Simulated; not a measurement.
C10F: single-point calculation (part 1 of 3)

The run: single-point calculation of C10F (slab, 11 atoms in the cell). Method and program: DFT PBE, scalar-relativistic, plane waves, PAW, PAW set soft_1, spin-polarised.

The structure derives from a Materials Project entry. Figures and captions count atoms from 1; the log counts them from 0 in places.

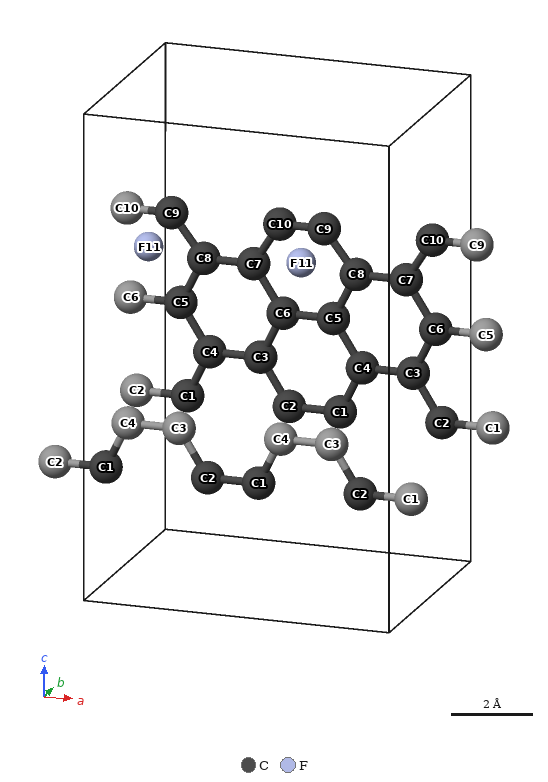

The structure as given in the input (ball-and-stick view of the 2 × 1 repeat of the cell, with the vacuum cut short, seen slightly off an axis; neighbours outside the cell are drawn fainter; atoms are numbered from 1 in the order of the input). An atom can appear more than once, as a periodic image.

The input:
```yaml
crystal:
  lattice:
    - [4.2718357703, 0.0, 0.0]
    - [-2.1359178851, 8.6110540208, 0.0]
    - [0.0, 0.0, 21.7788018017]
  atoms:
    - { symbol: C, position: [0.1564123854, 0.9794914374, 0.1836648332] }
    - { symbol: C, position: [0.823079052, 0.9794914374, 0.1836648332] }
    - { symbol: C, position: [0.6461581041, 0.9589828748, 0.2397038187] }
    - { symbol: C, position: [0.3128247707, 0.9589828748, 0.2397038187] }
    - { symbol: C, position: [0.1338042997, 0.9383829232, 0.2956575719] }
    - { symbol: C, position: [0.8045779685, 0.9383827251, 0.2956575751] }
    - { symbol: C, position: [0.6222261961, 0.9176688953, 0.3518722096] }
    - { symbol: C, position: [0.2954420885, 0.9176689045, 0.3518721269] }
    - { symbol: C, position: [0.0947394968, 0.8987958534, 0.403088809] }
    - { symbol: C, position: [0.8040524346, 0.8987951336, 0.4030892921] }
    - { symbol: F, position: [0.3447394968, 1.1487958534, 0.430638534], spin: 1.0 }
basis:
  ecutwfc: 420
kpoints:
  mp_grid: { grid: [7, 3, 1] }
hamiltonian:
  xc: pbe
  pseudopotentials: { kind: paw, paw: { folder: soft_1 } }
scf:
  occupations: { method: gaussian, width: 0.1 }
output:
  forces: true
  eigenvalues: true
  populations: true
magnetization:
  spin_polarized: true
efield:
  axis: 3
  dipole_correction: true
  ramp_width: 0.04
```

Run as:
```bash
dft run input.yaml --threads 1 --pin off --max-ram 3072MiB --backend cpu --events-out ev --progress --plain --runs-dir out
```

The program's output:
```
Engine: dft, aarch64-unknown-linux-gnu
Pseudopotentials: kind: paw
Pseudopotential: C, paw, valence charge 4, recommended cutoff 420 eV (normal), [file]
Pseudopotential: F, paw, valence charge 7, recommended cutoff 420 eV (normal), [file]
Functional definition: PBE
  parameter kappa = 0.804
  parameter beta = 0.06672455060314922
  exchange = pbe_x(kappa = kappa, mu = beta*pi^2/3)
  correlation = pbe_c(beta = beta)
Crystal: 11 atoms, lattice volume = 801.133 Å³
Basis set: ecut = 420 eV, 15631 PW (Γ), exchange–correlation on 60×120×300 points (8 copies of the dense FFT grid, shifted against one another)
Bands: 35, of which v1, the nominal top of the filled ones, is band 24 counted from 1 (23 counted from 0)
Symmetry: 1 space group operations
k-points: 11 of 21 (time reversal used)
Non-local potential: C, projectors of the file, l = 0: 2, l = 1: 2, l = 2: 1
Non-local potential: F, projectors of the file, l = 0: 2, l = 1: 2, l = 2: 1
PAW form: soft (Blöchl's): semilocal exchange-correlation on the pseudo side does not see the compensation charge
PAW one-centre angular grid: C, 110 points (default); XC on 64 Gauss nodes
PAW one-centre angular grid: F, 110 points (default); XC on 64 Gauss nodes
Starting moments: Σ|m| = 1 μB on 1 of 11 sites
Initial wavefunctions: pseudopotential atomic-orbital guess
Functional: x = pbe(κ = 0.804, μ = 0.2195149727645171), c = pbe(β = 0.06672455060314922)
```

Time and hardware: a run of the PBE single point behind this (11 atoms in its input) took 3.3 min of wall time on one thread of Arm Neoverse V2, with a peak memory of 1 GiB. The host was shared, and the program was a development build.
